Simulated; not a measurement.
## MgO (Periclase, Fm-3m): largest Born charge in size, a third of the trace against volume, fitted and tested on a withheld row

The database entry behind the starting cell differs from later determinations by our own check (about 0.1 % long), so it need not match the best structure at ambient conditions.

System: MgO (Periclase, Fm-3m), 1 O and 1 Mg in the cell. From the study “Phonons of MgO (Periclase, Fm-3m) against volume”.

Method: DFT PBEsol, scalar-relativistic, plane waves, PAW; PAW set soft_1. Settings shared by all rows: cutoff 420 eV. The PAW files were made for PBE; the program adapts parts of them to the functional of the run, but their partial waves stay those of PBE, an approximation that was not tested in this session. Only the zone centre was solved, so an instability at another wavevector cannot show here.

Each row is one cell with its response, relaxed at fixed volume as far as symmetry leaves anything free; energies are extrapolated to zero smearing, and E0 is that at rest; shape and atoms are relaxed in each cell where symmetry leaves them free.

Computed values, one withheld:

| volume (Å³/atom) | largest Born charge in size, a third of the trace (e) |
| --- | --- |
| 8.4243 | 1.9367 |
| 8.6115 | 1.9456 |
| 8.7987 | 1.9545 |
| 8.9859 | 1.9632 |
| 9.1731 | ? |
| 9.2668 | 1.9762 |
| 9.3604 | 1.9805 |
| 9.5476 | 1.9890 |
| 9.7348 | 1.9974 |
| 9.922 | 2.0058 |

Fit the rows given and predict the largest Born charge in size, a third of the trace at volume = 9.1731 Å³/atom.

**Law.** No simple law fixes how Z* follows the volume; over a few percent its logarithm is smooth, so a cubic in u = ln(V/9.2668) is fitted. In symbols, ln Z* = c0 + c1 u + c2 u² + c3 u³, with largest Born charge in size, a third of the trace in e.

**Fit.** Least squares on 9 rows gives c0 = 0.681162, c1 = 0.214607, c2 = 0.033781 and c3 = 0.020397.

| volume (Å³/atom) | ln Z* | computed | fit | computed − fit |
| --- | --- | --- | --- | --- |
| 8.4243 | 0.6610 | 1.9367 | 1.93672 | -0.00002 |
| 8.6115 | 0.6656 | 1.9456 | 1.94565 | -0.00005 |
| 8.7987 | 0.6701 | 1.9545 | 1.95448 | 0.00002 |
| 8.9859 | 0.6746 | 1.9632 | 1.96322 | -0.00002 |
| 9.2668 | 0.6812 | 1.9762 | 1.97617 | 0.00003 |
| 9.3604 | 0.6833 | 1.9805 | 1.98045 | 0.00005 |
| 9.5476 | 0.6876 | 1.9890 | 1.98893 | 0.00007 |
| 9.7348 | 0.6918 | 1.9974 | 1.99735 | 0.00005 |
| 9.922 | 0.6960 | 2.0058 | 2.00569 | 0.00011 |

At u = 0 the slope d ln Z* / d ln V is 0.215, so Z* rises as the cell expands.

**Prediction.** At volume = 9.1731 Å³/atom, the fit gives ln Z* = 0.6790, so the law predicts 1.97187 e. The computed value is 1.9719 e, within one unit of its last digit of the prediction. The row lies between fitted rows, so this is an interpolation.

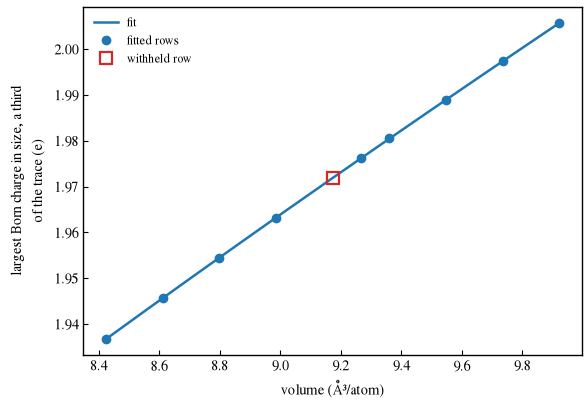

The rows, the fitted law and the withheld row.

Wall times in the study that this comes from, which may hold more runs than are used here (PBEsol, MgO, 2 atoms, cutoff 420 eV), all on 4 threads of Arm Neoverse N1, shared host:

| run | k-mesh | runs | wall time |
| --- | --- | --- | --- |
| cell relaxation | 10×10×10 | 1 | 2.2 s |
| cell relaxation | 12×12×12 | 1 | 1.5 s |
| DFPT phonons and Raman tensors | 12×12×12 | 1 | 1.7 min |
| SCF | 12×12×12 | 9 | 0.61 to 1.2 s each |
| DFPT phonons | 12×12×12 | 9 | 6.5 to 8.6 s each |

[Hosts, paths, dates, database ids (printed as entryN), source tags and the programs' standing remarks are cut or masked in the printed files.]
